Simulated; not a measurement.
# CH5 (doublet): correlated methods under varied settings at distance H1–H2 along a hydrogen transfer = 0.977 Å

What do other methods and options give for CH5 (doublet) at this geometry, and how long do they take?

The runs use an electronic-structure code, Gaussian basis; the settings change from run to run.

7 further runs of the same task are left out: 6 that didn't finish, 1 set aside as unsound or not needed.

## 1. What is computed

The geometry derives from fragments relaxed apart (PBE0/def2-TZVP) and kept rigid, so it is no stationary point. A hydrogen atom is moved between rigid fragments.

6 atoms, charge 0, spin multiplicity 2.

Atoms are counted from 1 here; the program's logs count them from 0.

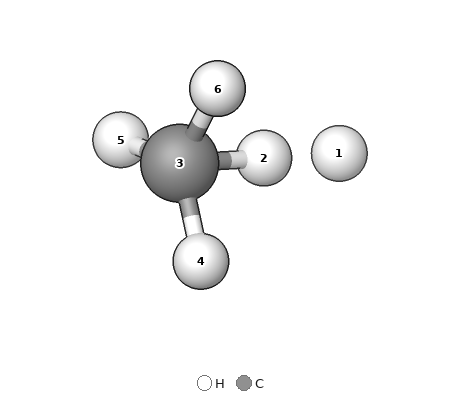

The structure; hydrogen white, carbon grey; atoms are numbered from 1 in the order of the file.

As a file:

```xyz
6

H    -1.88037    0.00000    0.00000
H    -0.90337    0.00000    0.00000
C     0.18663    0.00000    0.00000
H     0.18663   -1.08002    0.00000
H     0.18663    0.54001    0.93533
H     0.18663    0.54001   -0.93533
```

## 2. NEVPT2(5,3)/6-31G*

Input file in.yaml:

```yaml
crystal:
  periodic: [false, false, false]
  atoms:
    - {symbol: H, position_ang: [-1.880373, 0.000000, 0.000000]}
    - {symbol: H, position_ang: [-0.903373, 0.000000, 0.000000]}
    - {symbol: C, position_ang: [0.186627, 0.000000, 0.000000]}
    - {symbol: H, position_ang: [0.186627, -1.080023, 0.000000]}
    - {symbol: H, position_ang: [0.186627, 0.540011, 0.935327]}
    - {symbol: H, position_ang: [0.186627, 0.540012, -0.935327]}
basis:
  gaussian: {orbitals: "6-31G*"}
magnetization: {spin_polarized: false, initial_magnetization: 1}
correlation: {method: sc_nevpt2, electrons: all, active_space: {window: {electrons: 5, orbitals: 3}}}
```

The run is started by

```console
dft run in.yaml --threads 1 --pin off --events-out ev --progress --plain --max-ram 2393MiB
```

Output:

```text
Functional definition: HF
  name "HF"
  cite "Fock, Z. Phys. 61, 126 (1930) doi:10.1007/BF01340294"
  parent pbe
  exchange = exact_x
  correlation = 0
302 factors; integrals over basis functions are off by at most 6.2e-4 eV
mean field evaluation 1: about -1104.2002 eV, gradient 1.6e1 eV
mean field evaluation 2: about -1104.1993 eV, gradient 1.6e1 eV
mean field evaluation 4: about -1105.0192 eV, gradient 2.4e0 eV
mean field evaluation 8: about -1105.0716 eV, gradient 3.4e-2 eV
mean field -1105.07162666 eV, -40.6106332355 hartree, gradient 2.2e-6 eV, S^2 0.750000; 0 other end points of the search recorded, 0 dependent functions left out
reference -1105.07162666 eV, -40.6106332355 hartree; 6, 5 occupied and 19, 20 virtual orbitals, 302 factors
state -1105.07162666 eV, -40.6106332355 hartree
state -1105.07162666 eV, -40.6106332355 hartree; corrected -1109.15776563 eV, -40.7607960728 hartree
WARN: 2 active orbitals are nearly empty or full. The corrections depend on them more than the energy does, and are more stable in an active space without them
Total energy: -1109.15776563 eV, -40.7607960728 hartree
```

Wall time 0.27 s (1 thread of Arm Neoverse V1, shared host).

From the report: 3 determinants; active occupations 2.00, 2.00, 1.00. The report marks this result as in doubt.

## 3. MP2 on UHF/def2-mTZVP

in.yaml: that of step 2 with these lines changed.

```diff
@@ -10,4 +10,5 @@
 basis:
-  gaussian: {orbitals: "6-31G*"}
-magnetization: {spin_polarized: false, initial_magnetization: 1}
-correlation: {method: sc_nevpt2, electrons: all, active_space: {window: {electrons: 5, orbitals: 3}}}
+  gaussian: {orbitals: def2-mTZVP}
+magnetization: {spin_polarized: true, initial_magnetization: 1}
+correlation: {method: mp2, electrons: all}
+scf: {lower_state_search: full}
```

The command is unchanged.

Output:

```text
Functional definition: HF
  name "HF"
  cite "Fock, Z. Phys. 61, 126 (1930) doi:10.1007/BF01340294"
  parent pbe
  exchange = exact_x
  correlation = 0
358 factors; integrals over basis functions are off by at most 1.2e-3 eV
mean field evaluation 1: about -1104.0311 eV, gradient 1.6e1 eV
mean field evaluation 2: about -1104.0333 eV, gradient 1.6e1 eV
mean field evaluation 4: about -1105.5680 eV, gradient 2.0e0 eV
mean field evaluation 8: about -1105.6225 eV, gradient 1.4e-3 eV
mean field evaluation 16: about -1105.5594 eV, gradient 1.7e0 eV
mean field evaluation 32: about -1105.6225 eV, gradient 3.6e-3 eV
mean field -1105.62253594 eV, -40.6308787778 hartree, gradient 1.7e-6 eV, S^2 0.772579; 2 other end points of the search recorded, 0 dependent functions left out
reference -1105.62253594 eV, -40.6308787778 hartree; 6, 5 occupied and 28, 29 virtual orbitals, 358 factors
second order -4.52052996 eV of doubles, -0.00000000 eV of singles
Total energy: -1110.14306590 eV, -40.7970051898 hartree
```

Run time: 0.18 s. Hardware: 1 thread of Arm Neoverse V1, shared host.

From the report: ⟨S²⟩ of the determinant 0.773 (pure doublet: 0.75).

## 4. MRCISD+Q(5,3)/6-31G

in.yaml: that of step 3 with these lines changed.

```diff
@@ -10,5 +10,5 @@
 basis:
-  gaussian: {orbitals: def2-mTZVP}
-magnetization: {spin_polarized: true, initial_magnetization: 1}
-correlation: {method: mp2, electrons: all}
-scf: {lower_state_search: full}
+  gaussian: {orbitals: 6-31G}
+magnetization: {spin_polarized: false, initial_magnetization: 1}
+correlation: {method: fic_mrcisd_q, electrons: valence, active_space: {window: {electrons: 5, orbitals: 3}}}
+scf: {lower_state_search: off}
```

Same command.

Output (excerpt; [...] marks lines left out):

```text
Functional definition: HF
  name "HF"
  cite "Fock, Z. Phys. 61, 126 (1930) doi:10.1007/BF01340294"
  parent pbe
[...]
287 factors; integrals over basis functions are off by at most 4.6e-4 eV
[...]
mean field -1104.63276272 eV, -40.5945052831 hartree, gradient 2.5e-6 eV, S^2 0.750000; 0 other end points of the search recorded, 0 dependent functions left out
reference -1104.63276272 eV, -40.5945052831 hartree; 6, 5 occupied and 13, 14 virtual orbitals, 287 factors
state -1104.63276272 eV, -40.5945052831 hartree
contracted CI cycle   1: correlation 0.00000000 eV, 0.0000000000 hartree, residual 1.50e1 eV
contracted CI cycle   2: correlation -3.23688960 eV, -0.1189534988 hartree, residual 2.94e0 eV
contracted CI cycle   3: correlation -3.39490174 eV, -0.1247603378 hartree, residual 7.26e-1 eV
contracted CI cycle   4: correlation -3.40587669 eV, -0.1251636596 hartree, residual 1.83e-1 eV
contracted CI cycle   5: correlation -3.40657481 eV, -0.1251893153 hartree, residual 4.67e-2 eV
contracted CI cycle   6: correlation -3.40662045 eV, -0.1251909923 hartree, residual 1.18e-2 eV
contracted CI cycle   7: correlation -3.40662313 eV, -0.1251910908 hartree, residual 2.81e-3 eV
contracted CI cycle   8: correlation -3.40662329 eV, -0.1251910970 hartree, residual 7.76e-4 eV
state -1104.63276272 eV, -40.5945052831 hartree; corrected -1108.24498578 eV, -40.7272520319 hartree
WARN: 2 active orbitals are nearly empty or full. The corrections depend on them more than the energy does, and are more stable in an active space without them
Total energy: -1108.24498578 eV, -40.7272520319 hartree
Checks for a lower state left out: stability, starts, cluster_reference, orbital_swaps, neighbouring_geometries, increment
```

Run time: 0.24 s. Hardware: 1 thread of Arm Neoverse V1, shared host.

From the report: 3 determinants; active occupations 2.00, 2.00, 1.00. The report marks this result as in doubt.

## 5. CASSCF(7,7)/def2-mTZVP

in.yaml: that of step 4 with these lines changed.

```diff
@@ -10,5 +10,6 @@
 basis:
-  gaussian: {orbitals: 6-31G}
+  gaussian: {orbitals: def2-mTZVP}
 magnetization: {spin_polarized: false, initial_magnetization: 1}
-correlation: {method: fic_mrcisd_q, electrons: valence, active_space: {window: {electrons: 5, orbitals: 3}}}
-scf: {lower_state_search: off}
+hamiltonian: {pseudopotentials: {relativity: none}}
+correlation: {active_space: {window: {electrons: 7, orbitals: 7}, states: [{multiplicity: 2, weights: [1, 1, 1]}, {multiplicity: 4, weights: [1]}]}}
+output: {forces: true}
```

The command is unchanged.

Output (excerpt; [...] marks lines left out):

```text
Functional definition: HF
  name "HF"
  cite "Fock, Z. Phys. 61, 126 (1930) doi:10.1007/BF01340294"
  parent pbe
[...]
604 factors; integrals over basis functions are off by at most 2.6e-7 eV
[...]
mean field -1105.43878815 eV, -40.6241261711 hartree, gradient 2.0e-6 eV, S^2 0.750000; 0 other end points of the search recorded, 0 dependent functions left out
reference -1105.43878815 eV, -40.6241261711 hartree; 6, 5 occupied and 28, 29 virtual orbitals, 604 factors
state -1106.52337877 eV, -40.6639841415 hartree
state -1100.34613271 eV, -40.4369745355 hartree
state -1098.94205872 eV, -40.3853757681 hartree
state -1095.96114697 eV, -40.2758292820 hartree
[...]
WARN: the results are in doubt because the forces break the atoms' symmetry
Total energy: -1100.44317929 eV, -40.4405409318 hartree
Atom 0 at    -1.880373     0.000000     0.000000 Å, force    -2.917530     0.000540    -0.000935 eV/Å
Atom 1 at    -0.903373     0.000000     0.000000 Å, force    -3.284366     0.012061    -0.020894 eV/Å
Atom 2 at     0.186627     0.000000     0.000000 Å, force     5.427554    -0.370150     0.641110 eV/Å
Atom 3 at     0.186627    -1.080023     0.000000 Å, force     0.266918    -1.168250    -0.019942 eV/Å
Atom 4 at     0.186627     0.540011     0.935327 Å, force     0.266920     0.601399     1.001770 eV/Å
Atom 5 at     0.186627     0.540012    -0.935327 Å, force     0.240504     0.924400    -1.601109 eV/Å
Dipole moment:    -0.027429     0.016370    -0.028353 e Å
In doubt: the forces break the atoms' symmetry
```

Wall time 14 s (1 thread of Arm Neoverse V1, shared host).

From the report: 1,225 determinants; active occupations (of the averaged states) 1.99, 1.98, 1.49, 0.98, 0.51, 0.04, 0.02. Mind the lines of doubt at the end of the log.

## 6. All runs side by side

 † marks a result that the program doubts.

```
                                            level  correlated  functions  energy (eV)    time
                             NEVPT2(5,3)/6-31G* †         all         25   -1109.1578  0.27 s
                            MP2 on UHF/def2-mTZVP         all         34   -1110.1431  0.18 s
                            MRCISD+Q(5,3)/6-31G †     valence         19   -1108.2450  0.24 s
CASSCF(7,7)/def2-mTZVP (mean of several states) †                     34   -1100.4432    14 s
```

## 7. What came out

| quantity | value |
| --- | --- |
| runs | 4 |
| quickest | MP2 on UHF/def2-mTZVP, 0.18 s |
| slowest | CASSCF(7,7)/def2-mTZVP (mean of several states) †, 14 s |

In words: Total energies in different bases, with other cores or another treatment of relativity can't be set against each other. CASSCF(7,7)/def2-mTZVP (mean of several states) † took 78 times as long as MP2 on UHF/def2-mTZVP; the jobs differ in more than the method.
